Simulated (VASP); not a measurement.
# Ge2Sb2Te5: formation energy of a vacancy on the Ge site, part 2 of 5

Aim: the formation energy and local structure of a vacancy on the Ge site in Ge2Sb2Te5. The start is a computed cell from the Materials Project.

VASP 6.6.1, plane waves and PAW; the level of theory is named at each step.

So far. Step 2 (Relax the host again, on a new basis): The start already met the threshold, so nothing moved.

## (3) The perfect supercell

Level of this step: PBEsol; plane waves and PAW (Te, Sb, Ge) (VASP).

System of this step: Ge2Sb2Te5. It takes space group P-3m1 (No. 164, trigonal). The conventional cell has a = 4.244 Å, b = 4.244 Å, c = 16.620 Å, α = 90.00°, β = 90.00°, γ = 120.00°. Nearest to Te lie 3 Sb at 2.98 Å. Nearest to Te lie 3 Ge at 2.94 Å and 3 Sb at 3.16 Å. Nearest to Te lie 6 Ge at 2.98 Å. Nearest to Sb lie 6 Te at 2.98 to 3.16 Å. Nearest to Ge lie 6 Te at 2.94 to 2.98 Å. Farther neighbours and most contacts between anions are not listed.

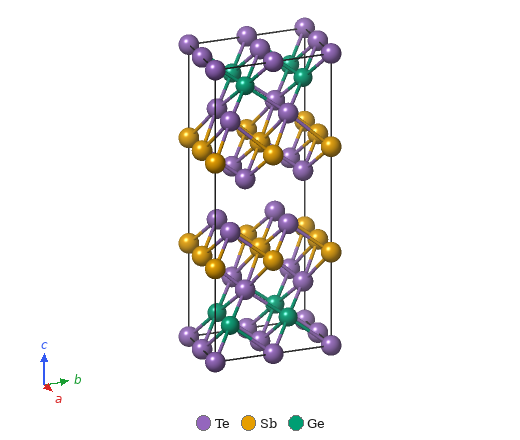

The cell of this step (tellurium purple, antimony orange, germanium teal). Bonds to atoms that aren't drawn are left out. Some periodic images of atoms are drawn too.

The same cell, mesh and cutoff without the defect give the energy to subtract and, in a gapped host, the band edges to count from, so that most errors cancel.

Contents of INCAR:

```
SYSTEM = Ge2Sb2Te5
PREC = Normal
ENCUT = 300
EDIFF = 1E-05
NELM = 120
ISMEAR = 1
SIGMA = 0.2
LREAL = Auto
ALGO = Fast
GGA = PS
NBANDS = 124
LORBIT = 11
LWAVE = .FALSE.
LCHARG = .FALSE.
KPAR = 4
LASPH = .TRUE.
```

Contents of POSCAR:

```
Ge2Sb2Te5
1.0
    8.4886855642      0.0000000000      0.0000000000
   -4.2443427822      7.3514173434      0.0000000000
    0.0000000000      0.0000000000     16.6203038491
Te Sb Ge
20 8 8
Direct
    0.3333333333      0.1666666666      0.4210052386
    0.3333333333      0.6666666666      0.4210052386
    0.8333333333      0.1666666666      0.4210052386
    0.8333333333      0.6666666666      0.4210052386
    0.1666666666      0.3333333334      0.5789947614
    0.1666666666      0.8333333334      0.5789947614
    0.6666666666      0.3333333334      0.5789947614
    0.6666666666      0.8333333334      0.5789947614
    0.1666666666      0.3333333334      0.1996236641
    0.1666666666      0.8333333334      0.1996236641
    0.6666666666      0.3333333334      0.1996236641
    0.6666666666      0.8333333334      0.1996236641
    0.3333333333      0.1666666666      0.8003763359
    0.3333333333      0.6666666666      0.8003763359
    0.8333333333      0.1666666666      0.8003763359
    0.8333333333      0.6666666666      0.8003763359
    0.0000000000      0.0000000000      0.0000000000
    0.0000000000      0.5000000000      0.0000000000
    0.5000000000      0.0000000000      0.0000000000
    0.5000000000      0.5000000000      0.0000000000
    0.0000000000      0.0000000000      0.3192951099
    0.0000000000      0.5000000000      0.3192951099
    0.5000000000      0.0000000000      0.3192951099
    0.5000000000      0.5000000000      0.3192951099
    0.0000000000      0.0000000000      0.6807048901
    0.0000000000      0.5000000000      0.6807048901
    0.5000000000      0.0000000000      0.6807048901
    0.5000000000      0.5000000000      0.6807048901
    0.3333333333      0.1666666666      0.1017084389
    0.3333333333      0.6666666666      0.1017084389
    0.8333333333      0.1666666666      0.1017084389
    0.8333333333      0.6666666666      0.1017084389
    0.1666666666      0.3333333334      0.8982915611
    0.1666666666      0.8333333334      0.8982915611
    0.6666666666      0.3333333334      0.8982915611
    0.6666666666      0.8333333334      0.8982915611
```

Contents of KPOINTS:

```
Automatic mesh
0
Gamma
3 3 2
0 0 0
```

Potentials, in the order of the species: Te, Sb and Ge (PBE family, release 64).

Launch:

```sh
> mpirun -np 4 vasp_std
```

What it wrote:

```text
[banner, memory and clock lines left out]
running    4 mpi-ranks, on    1 nodes
 distrk:  each k-point on    1 cores,    4 groups
 distr:  one band on    1 cores,    1 groups

 POSCAR found type information on POSCAR TeSbGe
 POSCAR found :  3 types and      36 ions
 [... a notice as in an earlier step ...]

 LDA part: xc-table for (Slater+PW92), standard interpolation
 POSCAR, INCAR and KPOINTS ok, starting setup
 FFT: planning ... GRIDC
 FFT: planning ... GRID_SOFT
 FFT: planning ... GRID
 WAVECAR not read
 entering main loop
       N       E                     dE             d eps       ncg     rms          rms(c)
DAV:   1     0.676036247109E+03    0.67604E+03   -0.49544E+04  1488   0.803E+02
DAV:   2    -0.786583321576E+02   -0.75469E+03   -0.71898E+03  1772   0.160E+02
DAV:   3    -0.148922562499E+03   -0.70264E+02   -0.68314E+02  1792   0.495E+01
DAV:   4    -0.151082619080E+03   -0.21601E+01   -0.21326E+01  1848   0.929E+00
DAV:   5    -0.151154359798E+03   -0.71741E-01   -0.71577E-01  1860   0.163E+00    0.250E+01
RMM:   6    -0.150446030461E+03    0.70833E+00   -0.17765E+00  1699   0.164E+00    0.150E+01
RMM:   7    -0.151194847046E+03   -0.74882E+00   -0.19317E+00  1788   0.168E+00    0.638E+00
RMM:   8    -0.150262175744E+03    0.93267E+00   -0.76569E-01  1789   0.114E+00    0.720E-01
RMM:   9    -0.150256923362E+03    0.52524E-02   -0.10254E-01  1780   0.509E-01    0.438E-01
RMM:  10    -0.150256861027E+03    0.62334E-04   -0.15226E-02  1793   0.220E-01    0.149E-01
RMM:  11    -0.150257134376E+03   -0.27335E-03   -0.40264E-03  1927   0.995E-02    0.100E-01
RMM:  12    -0.150257132792E+03    0.15834E-05   -0.55205E-04  1902   0.445E-02    0.393E-02
RMM:  13    -0.150257115327E+03    0.17465E-04   -0.91744E-05  1712   0.180E-02    0.117E-02
RMM:  14    -0.150257114759E+03    0.56795E-06   -0.17875E-05  1246   0.860E-03
   1 F= -.15025711E+03 E0= -.15026557E+03  d E =0.253706E-01
```

It took 38 s on 4 MPI ranks of Intel Xeon 6975P-C (Granite Rapids), shared host; peak memory 1.7 GiB.

From OUTCAR (step 3):

```text
  LATTYP: Found a hexagonal cell.
 ALAT       =     8.4886855642
 C/A-ratio  =     1.9579360931

The static configuration has the point symmetry D_3d.

 Found      6 irreducible k-points:

   k-points           NKPTS =      6   k-points in BZ     NKDIM =      6   number of bands    NBANDS=    124

   dimension x,y,z NGX =    36 NGY =   36 NGZ =   70
   dimension x,y,z NGXF=    72 NGYF=   72 NGZF=  140

   ENCUT  =  300.0 eV  22.05 Ry    4.70 a.u.  11.99 11.99 23.47*2*pi/ulx,y,z

   NELECT =     192.0000    total number of electrons

 E-fermi :   6.5521

 k-point     1 :       0.0000    0.0000    0.0000
  band No.  band energies     occupation
    ...
     92       5.6884      2.00000
     93       5.7595      2.00000
     94       5.7595      2.00000
     95       5.7595      2.00000
     96       6.5531      0.99124
     97       6.6351      0.35994
     98       6.6351      0.35994
     99       6.7137      0.01594
    100       6.9490     -0.01681
    101       6.9490     -0.01681
    ...

 k-point     2 :       0.3333    0.0000    0.0000
  band No.  band energies     occupation
    ...
     92       5.5758      2.00000
     93       5.5758      2.00000
     94       5.6783      2.00000
     95       5.8992      2.00004
     96       6.2966      2.07013
     97       7.0024     -0.00654
     98       7.0329     -0.00352
     99       7.3228     -0.00000
    100       7.4242     -0.00000
    101       7.4242     -0.00000
    ...

  Total        0.0750610      0.0750610      5.0271071     -0.0000000      0.0000000     -0.0000000
  in kB        0.1159510      0.1159510      7.7656575     -0.0000000      0.0000000     -0.0000000
  external PRESSURE =       2.6658532 kB  Pullay stress =       0.0000000 kB

  energy-cutoff  :      300.00
  volume of cell :     1037.17
      direct lattice vectors                 reciprocal lattice vectors
     8.488685564  0.000000000  0.000000000     0.117803869  0.068014095  0.000000000
    -4.244342782  7.351417343  0.000000000     0.000000000  0.136028191  0.000000000
     0.000000000  0.000000000 16.620303849     0.000000000  0.000000000  0.060167372

 POSITION                                       TOTAL-FORCE (eV/Angst)
 -----------------------------------------------------------------------------------
      2.12217      1.22524      6.99723         0.000000     -0.000000      0.059735
     -0.00000      4.90094      6.99723         0.000000     -0.000000      0.059735
      6.36651      1.22524      6.99723         0.000000     -0.000000      0.059735
      4.24434      4.90094      6.99723         0.000000     -0.000000      0.059735
     -0.00000      2.45047      9.62307        -0.000000      0.000000     -0.059735
     -2.12217      6.12618      9.62307        -0.000000      0.000000     -0.059735
      4.24434      2.45047      9.62307        -0.000000      0.000000     -0.059735
      2.12217      6.12618      9.62307        -0.000000      0.000000     -0.059735
     -0.00000      2.45047      3.31781         0.000000     -0.000000      0.013821
     -2.12217      6.12618      3.31781         0.000000      0.000000      0.013821
      4.24434      2.45047      3.31781        -0.000000     -0.000000      0.013821
      2.12217      6.12618      3.31781         0.000000     -0.000000      0.013821
      2.12217      1.22524     13.30250         0.000000      0.000000     -0.013821
     -0.00000      4.90094     13.30250        -0.000000      0.000000     -0.013821
      6.36651      1.22524     13.30250         0.000000      0.000000     -0.013821
      4.24434      4.90094     13.30250        -0.000000      0.000000     -0.013821
      0.00000      0.00000      0.00000         0.000000      0.000000      0.000000
     -2.12217      3.67571      0.00000         0.000000      0.000000      0.000000
      4.24434      0.00000      0.00000         0.000000      0.000000      0.000000
      2.12217      3.67571      0.00000         0.000000      0.000000      0.000000
      0.00000      0.00000      5.30678        -0.000000      0.000000     -0.050380
     -2.12217      3.67571      5.30678        -0.000000     -0.000000     -0.050380
      4.24434      0.00000      5.30678        -0.000000      0.000000     -0.050380
      2.12217      3.67571      5.30678        -0.000000     -0.000000     -0.050380
      0.00000      0.00000     11.31352         0.000000     -0.000000      0.050380
     -2.12217      3.67571     11.31352         0.000000      0.000000      0.050380
      4.24434      0.00000     11.31352         0.000000     -0.000000      0.050380
      2.12217      3.67571     11.31352         0.000000      0.000000      0.050380
      2.12217      1.22524      1.69043        -0.000000     -0.000000     -0.059339
     -0.00000      4.90094      1.69043         0.000000     -0.000000     -0.059339
      6.36651      1.22524      1.69043         0.000000     -0.000000     -0.059339
      4.24434      4.90094      1.69043         0.000000      0.000000     -0.059339
     -0.00000      2.45047     14.92988        -0.000000      0.000000      0.059339
     -2.12217      6.12618     14.92988         0.000000      0.000000      0.059339
      4.24434      2.45047     14.92988        -0.000000      0.000000      0.059339
      2.12217      6.12618     14.92988        -0.000000     -0.000000      0.059339
 -----------------------------------------------------------------------------------
    total drift:                                0.000002     -0.000000     -0.000000

  FREE ENERGIE OF THE ION-ELECTRON SYSTEM (eV)
  ---------------------------------------------------
  free  energy   TOTEN  =      -150.2571147594 eV

  energy  without entropy=     -150.2824853567  energy(sigma->0) =     -150.26557163

 total charge
# of ion       s       p       d       tot
------------------------------------------
    1        1.413   1.891   0.033   3.337
    2        1.413   1.891   0.033   3.337
    3        1.413   1.891   0.033   3.337
    4        1.413   1.891   0.033   3.337
    5        1.413   1.891   0.033   3.337
    6        1.413   1.891   0.033   3.337
    7        1.413   1.891   0.033   3.337
    8        1.413   1.891   0.033   3.337
    9        1.390   1.937   0.038   3.365
   10        1.390   1.937   0.038   3.365
   11        1.390   1.937   0.038   3.365
   12        1.390   1.937   0.038   3.365
   13        1.390   1.937   0.038   3.365
   14        1.390   1.937   0.038   3.365
   15        1.390   1.937   0.038   3.365
   16        1.390   1.937   0.038   3.365
   17        1.385   1.938   0.037   3.360
   18        1.385   1.938   0.037   3.360
   19        1.385   1.938   0.037   3.360
   20        1.385   1.938   0.037   3.360
   21        1.291   0.984   0.052   2.327
   22        1.291   0.984   0.052   2.327
   23        1.291   0.984   0.052   2.327
   24        1.291   0.984   0.052   2.327
   25        1.291   0.984   0.052   2.327
   26        1.291   0.984   0.052   2.327
   27        1.291   0.984   0.052   2.327
   28        1.291   0.984   0.052   2.327
   29        1.330   0.782   0.055   2.166
   30        1.330   0.782   0.055   2.166
   31        1.330   0.782   0.055   2.166
   32        1.330   0.782   0.055   2.166
   33        1.330   0.782   0.055   2.166
   34        1.330   0.782   0.055   2.166
   35        1.330   0.782   0.055   2.166
   36        1.330   0.782   0.055   2.166
--------------------------------------------------
tot         48.933  52.502   1.570 103.005

[... 1 part as in an earlier step ...]

[... 7 further parts left out ...]
```

Numbers from this step:

```
electronic steps        : 14
electrons               : 192
free energy (TOTEN)     : -150.2571 eV
energy at zero smearing : -150.2656 eV
Fermi energy            : 6.552 eV
```

Force (size) by element, in eV/Å:

| element | atoms | mean | spread (r.m.s.) | least | largest |
| --- | --- | --- | --- | --- | --- |
| Te | 20 | 0.0294 | 0.0253 | 0.0000 | 0.0597 |
| Sb | 8 | 0.0504 | 0.0000 | 0.0504 | 0.0504 |
| Ge | 8 | 0.0593 | 0.0000 | 0.0593 | 0.0593 |

The atoms with the largest values:

| atom | x, y, z (Å) | force (eV/Å) |
| --- | --- | --- |
| Te1 | 2.12, 1.23, 7.00 | 0.0000, 0.0000, 0.0597 |
| Te2 | 0.00, 4.90, 7.00 | 0.0000, 0.0000, 0.0597 |
| Te3 | 6.37, 1.23, 7.00 | 0.0000, 0.0000, 0.0597 |
| Te4 | 4.24, 4.90, 7.00 | 0.0000, 0.0000, 0.0597 |
| Te5 | 0.00, 2.45, 9.62 | 0.0000, 0.0000, -0.0597 |
| Te6 | -2.12, 6.13, 9.62 | 0.0000, 0.0000, -0.0597 |
| Te7 | 4.24, 2.45, 9.62 | 0.0000, 0.0000, -0.0597 |
| Te8 | 2.12, 6.13, 9.62 | 0.0000, 0.0000, -0.0597 |

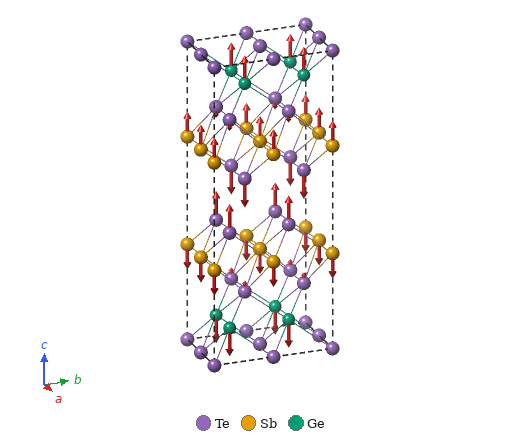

Force as arrows, the longest 0.0597 eV/Å. Bonds to atoms that aren't drawn are left out. Some periodic images of atoms are drawn too.

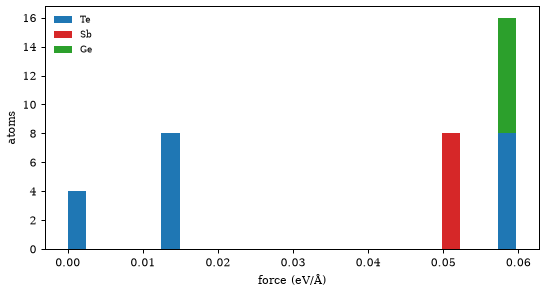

Force as a stacked histogram.

A spacing of under 0.3 eV between levels on this mesh is not given as a gap, since the run was smeared as a metal.

The host is treated as a metal, as its relaxation found a gap under 0.3 eV or none, and only the neutral defect is run.

(Part 2 of 5 ends here.)

[Lines on the potential files, build, host, timing and source positions are cut from VASP's logs without a mark.]

[Logs are printed without paths, hosts, clocks, repeated set-up lines and the standing remarks that a program may print on its own settings, such as how far it seeks lower states.]

[Hosts, paths, dates, database ids (printed as entryN), source tags and the programs' standing remarks are cut or masked in the printed files.]

[Runs that stopped without an error message from VASP are left out.]

[In band tables of VASP the shares of atoms and orbitals are scaled to a sum of 1 inside the atoms' spheres.]
